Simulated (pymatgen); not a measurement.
# MnCu₂GeS₄ seen with X-rays and with neutrons

MnCu₂GeS₄, orthorhombic, space group Pmn2₁ (No. 31); a = 7.593 Å, b = 6.504 Å and c = 6.240 Å (computed by DFT). The two patterns below are simulations from the same structure, for Cu Kα₁ radiation (1.5406 Å) and neutrons of 2.0775 Å (without magnetic scattering). The axis d doesn’t depend on the wavelength, so lines of the same planes stand at the same place.

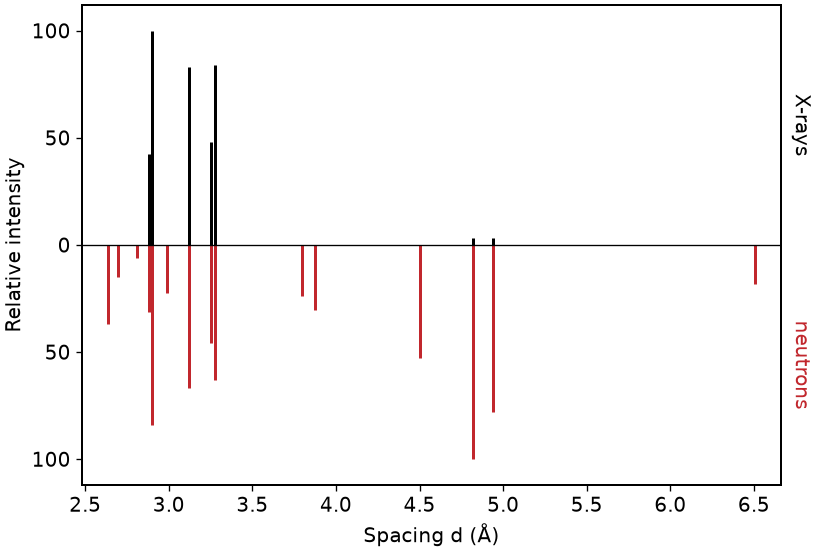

In the range that both cover, (211) (d = 2.902 Å) is the strongest line with X-rays and (101) (d = 4.821 Å) with neutrons. (101) goes from 3 % with X-rays to 100 % with neutrons. X-rays scatter from electrons, so Ge with 32 of them outweighs S with 16, and the atoms' scattering falls off towards small d. Neutrons scatter from nuclei, without such a fall-off, and with scattering lengths that have nothing to do with the number of electrons: 8.2 fm for Ge, 7.7 fm for Cu, −3.7 fm for Mn and 2.8 fm for S. The negative sign of Mn means a phase opposite to that of the other nuclei. The X-ray pattern was computed with the atoms at rest, the neutron pattern with B factors of 0.6 to 0.9 Å². Both patterns are scaled to their strongest line in the range shown; lines under about 1 % are missing. The run says nothing on whether this crystal structure is the stable one.

Measured cost of the runs behind these results (pymatgen, MnCu2GeS4), all on 1 thread of Arm Neoverse V2, shared host:

| run | wall time |
| --- | --- |
| X-ray powder pattern | 1.3 s |
| neutron powder pattern | 1.3 s |
